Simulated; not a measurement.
# Fe₃Ge: which moments are parallel?

Fe₃Ge, cubic, space group Fm3̄m (No. 225). Collinear spins, PBEsol. Red arrows stand for moments up, blue ones for moments down; the arrows' direction in space is only a way to draw them. Other atoms are drawn small. Thin lines mark a cell that repeats in the calculation.

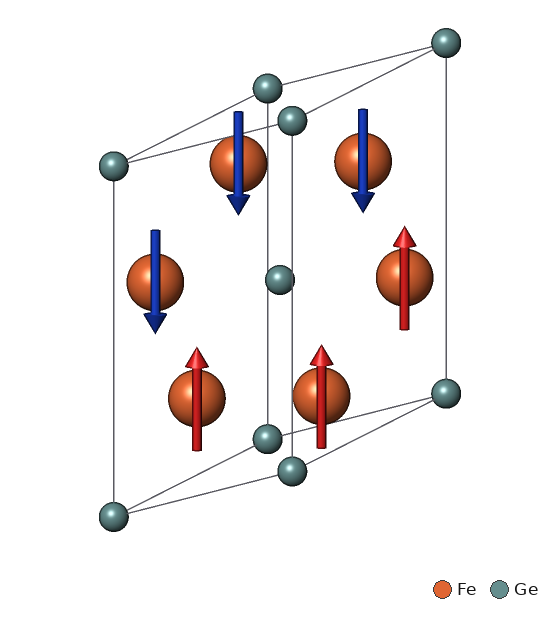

The Fe atoms carry 1.32 to 2.54 μB each, as the program attributes them to the atoms. Counted once each, as many moments point up as down, so the order is antiferromagnetic. Whether this order is the lowest in energy takes runs of other orders to tell.

Cost of the run (SCF, PBEsol, spin-polarised, Fe3Ge, 8 atoms, k-mesh 14×14×7, cutoff 420 eV): 85 s of wall time on 2 threads of Arm Neoverse V1, shared host.
